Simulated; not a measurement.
# HfN: one change and its effect

System: HfN (F-43m, 2 atoms in the cell).
Method of run A: Kohn-Sham DFT of a periodic cell, PBEsol0, built-in PAW, no spin polarisation.

The structure derives from a Materials Project entry. Text and figures count atoms from 1; the logs count them from 0 in places.

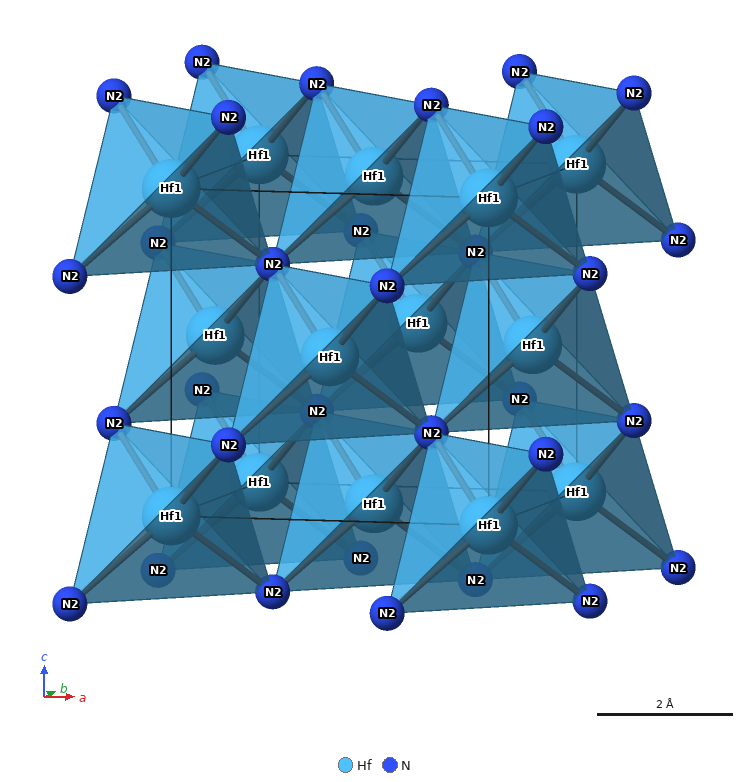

Fig. 1: The input geometry (polyhedral view of the cell 4 times as large as that of the calculation, set on its symmetry axes, seen slightly off an axis; polyhedra are completed across the faces of the cell; atoms are numbered from 1 in the order of the input). An atom can appear more than once, as a periodic image.

## The input, run A
```yaml
crystal:
  lattice:
    - [0.0, 2.454822, 2.454822]
    - [2.454822, 0.0, 2.454822]
    - [2.454822, 2.454822, 0.0]
  atoms:
    - { symbol: Hf, position: [0.0, 0.0, 0.0] }
    - { symbol: "N", position: [0.25, 0.25, 0.25] }
hamiltonian:
  xc: { exchange: pbesol, correlation: pbesol, exx: { coeff: 0.25 } }
  pseudopotentials: { kind: paw }
kpoints:
  mp_grid: { grid: [5, 5, 5] }
scf:
  occupations: { method: fermi_dirac, width: 0.05 }
output:
  forces: true
  stress: true
  eigenvalues: true
```

Hardware: 1 × NVIDIA H100 80GB HBM3, 2 threads of AMD EPYC (Zen 3), 1656 GiB of memory available, shared host.

## Output, shortened to warnings, some set-up lines, iterations and results (run A)
```
Warning: output.stress: scf.convergence.dr2_threshold = 1e-7 eV (the SCF's general default) is looser than the 2e-10 eV advised for a printed stress (1e-10 eV for each atom of the cell: 2). What an SCF threshold leaves in a stress goes as its square root, and in the free energy as the threshold itself, and one threshold admits the most on a small cell: of the crystals measured, under no hybrid …
Warning: output.stress: scf.exx.energy_threshold = 1e-6 eV is looser than the 2e-8 eV advised for a stress under a hybrid functional (1e-8 eV for each atom of the cell: 2). Every SCF of the exchange loop can meet its threshold on dr2 while the loop round them stops early: no threshold on dr2 bounds what that leaves in the stress. Set scf.exx.energy_threshold to 2e-8 eV or tighter. The threshold …
Basis set: ecut = 420 eV, 561 PW (Γ), exchange–correlation on 48×48×48 points (8 copies of the dense FFT grid, shifted against one another)
Symmetry: 24 space group operations
k-points: 10 of 125 (time reversal used)
Initial density: superposition of atomic densities (neutral atoms: chi_scale 0, normalization atom), corrected by the library's trained network
[...]
SCF iter   1: F=—  HF=-15979.524924 eV  |F-HF|=—  |Δ(HF+E_count)|=         —  Δρ=1.85e-2  dr2=1.08e-1  ethr=1.77e-3  ⟨swp⟩=5.6  Hψ=759  notcnv=0
SCF iter   2: F=—  HF=-15979.502352 eV  |F-HF|=—  |Δ(HF+E_count)|=   2.26e-2  Δρ=4.85e-3  dr2=7.55e-3  ethr=2.73e-5  ⟨swp⟩=4.0  Hψ=874  notcnv=0
SCF iter   3: F=—  HF=-15979.501111 eV  |F-HF|=—  |Δ(HF+E_count)|=   1.24e-3  Δρ=9.82e-4  dr2=1.35e-4  ethr=2.44e-5  ⟨swp⟩=3.9  Hψ=458  notcnv=0
SCF iter   4: F=—  HF=-15979.501174 eV  |F-HF|=—  |Δ(HF+E_count)|=   6.31e-5  Δρ=1.94e-4  dr2=8.81e-6  ethr=4.36e-7  ⟨swp⟩=3.8  Hψ=515  notcnv=0
SCF iter   5: F=—  HF=-15979.501157 eV  |F-HF|=—  |Δ(HF+E_count)|=   1.71e-5  Δρ=1.07e-4  dr2=1.99e-6  ethr=2.84e-8  ⟨swp⟩=4.0  Hψ=596  notcnv=0
[... 23 lines ...]
SCF iter   8: F=-16013.358822 eV  HF=-16013.358822 eV  |F-HF|=1.64e-11  |Δ(HF+E_count)|=   1.10e-8  Δρ=1.53e-7  dr2=4.78e-9  ethr=1.00e-12  ⟨swp⟩=5.0  Hψ=667  notcnv=0
SCF 4 converged in 8 iterations: F = -16013.358822 eV  dr2 = 4.78e-9
SCF iter   1: F=—  HF=-16013.358822 eV  |F-HF|=—  |Δ(HF+E_count)|=         —  Δρ=2.76e-6  dr2=2.96e-9  ethr=3.45e-9  ⟨swp⟩=5.5  Hψ=476  notcnv=0
SCF iter   2: F=-16013.358822 eV  HF=-16013.358822 eV  |F-HF|=1.82e-11  |Δ(HF+E_count)|=  8.66e-10  Δρ=7.38e-7  dr2=3.49e-10  ethr=8.39e-12  ⟨swp⟩=4.1  Hψ=553  notcnv=0
SCF 5 converged in 2 iterations: F = -16013.358822 eV  dr2 = 3.49e-10
  Residual-converged pass: ⟨swp⟩=2.0  Hψ=342  notcnv=0  max |occ|·‖R‖ = 2.1e-6 eV (tolerance 2.4e-6 eV)  dr2=3.51e-10  dr2_onsite=1.54e-11  max |Δocc| = 3.1e-16
hybrid outer 4: dexx = +2.004e-9 eV, tail = 7.59e-10 eV, Δε = 2.69e-4 eV (about 3.83e-5 eV left of the loop's levels), ΔF = 9.25e-17 eV/Å (tail 3.35e-17)
hybrid SCF converged: 4 outer / 19 inner (+9 warm-up), last move |dexx| = 2.00e-9 eV, tail = 7.59e-10 eV
Stability not checked: this state was not tested for a lower state beside it, because the functional holds exact exchange (a hybrid, or Hartree-Fock), whose exchange loop this test does not read (fock_operator; see scf.lower_state_search)
Free energy (F): -16013.358822 eV
Frozen-core exchange: fock
Harris-Foulkes:  -16013.358822 eV  (|F-HF|=1.82e-11)
Internal energy: -16013.349536 eV  (E = F + TS)
E sigma→0 (E₀):  -16013.354179 eV
Entropy (-TS):   -0.009286 eV (-4.643 meV/atom)
Fermi energy:    17.842714 eV
--- Per-component energies (eV) ---
  E_band       = -91.042142
  E_kinetic    = 549.114996
  E_local      = -5644.732688  (includes V_loc(G=0)·N_el)
  E_nonlocal   = -1206.766386
  E_hartree    = 2611.646765
  E_xc         = -273.942874
  E_vxc        = -262.422208  (∫ρ·V_xc dr)
  E_exx        = -141.212044  (= α·E_x^exact, valence–valence)
  E_paw        = -6890.560214  (= ΣΔE_a)
  E_vpaw       = 1532.894458  (= ΣTr[D̂ρ^β])
  E_aug_tail   = 0.000090  (compensation charges beyond the density's cutoff)
  E_ewald      = -5018.965392
  E_core_change = 2.068211  (= ΣΔE_core)
  E_smearing   = -0.009286  (= −TS)
  E_closure    = -0.000000  (closes the sum)
  Σ components = -16013.358822   (vs F -16013.358822, Δ=0.00e0)
--- Forces (eV/Å), atoms counted from 1 ---
  atom   1  Hf     0.00000000    -0.00000000     0.00000000
  atom   2  N     -0.00000000     0.00000000    -0.00000000
  max |Σ_I F_I| component: 2.22e-16 eV/Å
--- Stress (GPa, compression-positive) ---
       -5.733743       0.000000      -0.000000
        0.000000      -5.733743       0.000000
       -0.000000       0.000000      -5.733743
  P = ⅓ Tr σ = -5.7337 GPa (-57.337 kbar)
```

Run B used a changed input.

## The two runs side by side

| quantity | run A | run B |
| --- | --- | --- |
| outcome | converged | converged |
| free energy per atom (eV) | −8006.6794 | −8055.8566 |
| energy per atom, smearing taken to zero (eV) | −8006.6771 | −8055.8543 |
| gap on the mesh (eV) | 0.00 | 0.00 |
| pressure (GPa) | −5.73 | −4.06 |
| largest force (eV/Å) | 0.000 | 0.000 |
| SCF iterations | 28 | 31 |
| irreducible k-points | 10 | 10 |
| plane waves at Γ | 561 | 749 |
| wall time (shared host) | 17 s | 21 s |

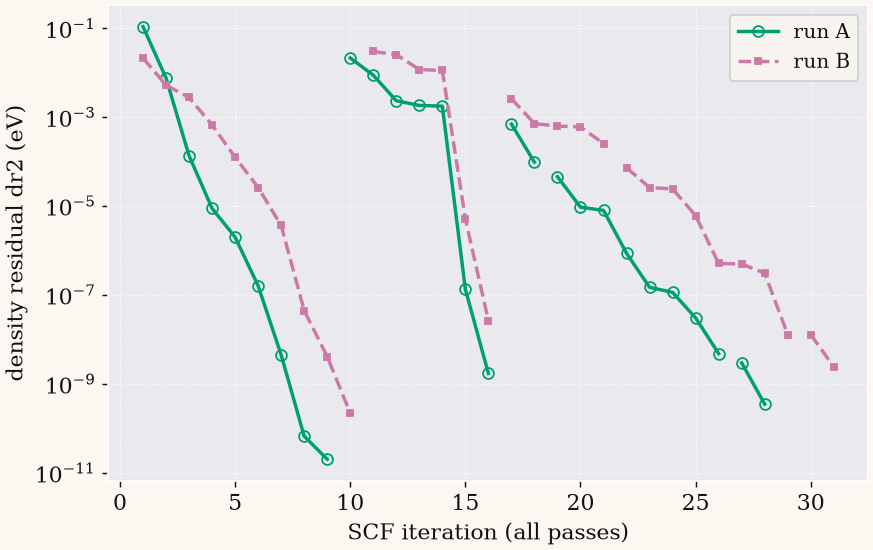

Fig. 2: Convergence of the two runs: density residual dr2 against the SCF iteration. A break in a curve parts two SCF passes. Run A takes 28 iterations in all, and run B takes 31.

Which change of the input explains these differences?

The change (lines with − go, lines with + come):
```diff
-  xc: { exchange: pbesol, correlation: pbesol, exx: { coeff: 0.25 } }
+  xc: r2scan50
```

The total energies belong to different methods, so their difference says nothing on which is more stable or more accurate. The pressure goes from −5.73 to −4.06 GPa. The SCF takes 31 iterations against 28. The default cutoff goes from 420 to 500 eV with the change. The plane waves at Γ go from 561 to 749.

## Output, shortened to warnings, some set-up lines, iterations and results (run B)
```
Warning: output.stress: scf.convergence.dr2_threshold = 1e-7 eV (the SCF's general default) is looser than the 2e-10 eV advised for a printed stress (1e-10 eV for each atom of the cell: 2). What an SCF threshold leaves in a stress goes as its square root, and in the free energy as the threshold itself, and one threshold admits the most on a small cell: of the crystals measured, under no hybrid …
Warning: output.stress: scf.exx.energy_threshold = 1e-6 eV is looser than the 2e-8 eV advised for a stress under a hybrid functional (1e-8 eV for each atom of the cell: 2). Every SCF of the exchange loop can meet its threshold on dr2 while the loop round them stops early: no threshold on dr2 bounds what that leaves in the stress. Set scf.exx.energy_threshold to 2e-8 eV or tighter. The threshold …
Basis set: ecut = 500 eV, 749 PW (Γ), exchange–correlation on 108×108×108 points (64 copies of the dense FFT grid, shifted against one another)
Symmetry: 24 space group operations
k-points: 10 of 125 (time reversal used)
Initial density: superposition of atomic densities (neutral atoms: chi_scale 0, normalization atom), corrected by the library's trained network
[...]
SCF iter   1: F=—  HF=-16121.073812 eV  |F-HF|=—  |Δ(HF+E_count)|=         —  Δρ=1.08e-2  dr2=2.12e-2  dr2_τ=1.16e-1  ethr=1.77e-3  ⟨swp⟩=5.6  Hψ=771  notcnv=0
SCF iter   2: F=—  HF=-16121.087034 eV  |F-HF|=—  |Δ(HF+E_count)|=   1.32e-2  Δρ=4.53e-3  dr2=5.23e-3  dr2_τ=1.66e-3  ethr=6.83e-5  ⟨swp⟩=4.2  Hψ=721  notcnv=0
SCF iter   3: F=—  HF=-16121.085667 eV  |F-HF|=—  |Δ(HF+E_count)|=   1.37e-3  Δρ=3.62e-3  dr2=2.76e-3  dr2_τ=1.30e-4  ethr=1.69e-5  ⟨swp⟩=3.0  Hψ=429  notcnv=0
SCF iter   4: F=—  HF=-16121.086432 eV  |F-HF|=—  |Δ(HF+E_count)|=   7.65e-4  Δρ=1.50e-3  dr2=6.63e-4  dr2_τ=1.38e-4  ethr=8.90e-6  ⟨swp⟩=3.6  Hψ=500  notcnv=0
SCF iter   5: F=—  HF=-16121.086354 eV  |F-HF|=—  |Δ(HF+E_count)|=   7.74e-5  Δρ=6.57e-4  dr2=1.25e-4  dr2_τ=6.62e-6  ethr=2.14e-6  ⟨swp⟩=3.0  Hψ=377  notcnv=0
[... 26 lines ...]
SCF iter   8: F=-16111.713192 eV  HF=-16111.713192 eV  |F-HF|=6.91e-10  |Δ(HF+E_count)|=   1.01e-7  Δρ=1.94e-6  dr2=1.28e-8  dr2_τ=4.97e-11  ethr=1.20e-12  ⟨swp⟩=5.6  Hψ=721  …
SCF 4 converged in 8 iterations: F = -16111.713192 eV  dr2 = 1.28e-8
SCF iter   1: F=—  HF=-16111.713192 eV  |F-HF|=—  |Δ(HF+E_count)|=         —  Δρ=7.95e-6  dr2=1.28e-8  dr2_τ=6.46e-9  ethr=2.52e-8  ⟨swp⟩=4.4  Hψ=435  notcnv=0
SCF iter   2: F=-16111.713192 eV  HF=-16111.713192 eV  |F-HF|=3.71e-10  |Δ(HF+E_count)|=  8.04e-10  Δρ=2.05e-6  dr2=2.40e-9  dr2_τ=7.51e-11  ethr=3.36e-11  ⟨swp⟩=4.0  Hψ=575  …
SCF 5 converged in 2 iterations: F = -16111.713192 eV  dr2 = 2.40e-9
  Residual-converged pass: ⟨swp⟩=2.1  Hψ=354  notcnv=0  max |occ|·‖R‖ = 2.3e-6 eV (tolerance 2.4e-6 eV)  dr2=2.40e-9  dr2_τ=7.47e-11  dr2_onsite=8.85e-11  max |Δocc| = 2.0e-16
hybrid outer 4: dexx = +9.496e-9 eV, tail = 6.58e-9 eV, Δε = 4.11e-4 eV (about 1.00e-4 eV left of the loop's levels), ΔF = 9.25e-17 eV/Å (tail 1.23e-16)
hybrid SCF converged: 4 outer / 21 inner (+10 warm-up), last move |dexx| = 9.50e-9 eV, tail = 6.58e-9 eV
Stability not checked: this state was not tested for a lower state beside it, because the functional holds exact exchange (a hybrid, or Hartree-Fock), whose exchange loop this test does not read (fock_operator; see scf.lower_state_search)
Free energy (F): -16111.713192 eV
Frozen-core exchange: fock
Harris-Foulkes:  -16111.713192 eV  (|F-HF|=3.71e-10)
Internal energy: -16111.703926 eV  (E = F + TS)
E sigma→0 (E₀):  -16111.708559 eV
Entropy (-TS):   -0.009266 eV (-4.633 meV/atom)
Fermi energy:    18.015057 eV
--- Per-component energies (eV) ---
  E_band       = -188.633014
  E_kinetic    = 546.527497
  E_local      = -5630.469379  (includes V_loc(G=0)·N_el)
  E_nonlocal   = -1230.463731
  E_hartree    = 2607.627174
  E_xc         = -184.804043
  E_vxc        = -196.121612  (∫ρ·V_xc dr)
  E_exx        = -283.455568  (= α·E_x^exact, valence–valence)
  E_paw        = -6920.146870  (= ΣΔE_a)
  E_vpaw       = 1667.145985  (= ΣTr[D̂ρ^β])
  E_aug_tail   = 0.000016  (compensation charges beyond the density's cutoff)
  E_vtau       = 6.405070  (kinetic-family band-sum trace: ∫τ·v_τ [+ j·A + Jᵃ·Aᵃ] dr)
  E_ewald      = -5018.965392
  E_core_change = 2.446369  (= ΣΔE_core)
  E_smearing   = -0.009266  (= −TS)
  E_closure    = 0.000001  (closes the sum)
  Σ components = -16111.713192   (vs F -16111.713192, Δ=3.64e-12)
--- Forces (eV/Å), atoms counted from 1 ---
  atom   1  Hf    -0.00000000     0.00000000     0.00000000
  atom   2  N     -0.00000000     0.00000000     0.00000000
  max |Σ_I F_I| component: 6.11e-16 eV/Å
--- Stress (GPa, compression-positive) ---
       -4.056174       0.000000      -0.000000
        0.000000      -4.056174       0.000000
       -0.000000       0.000000      -4.056174
  P = ⅓ Tr σ = -4.0562 GPa (-40.562 kbar)
```

For both runs: Warnings: the exchange loop's threshold is looser than advised for the stress; the SCF threshold is looser than advised for the printed stress. Spin–orbit coupling is left out, which matters for Hf. The cell holds an odd number of electrons but the run has no spin polarisation, so a band is left half filled. For run A: The cell is under a tension of 5.7 GPa at this level, so it is not at its equilibrium volume.
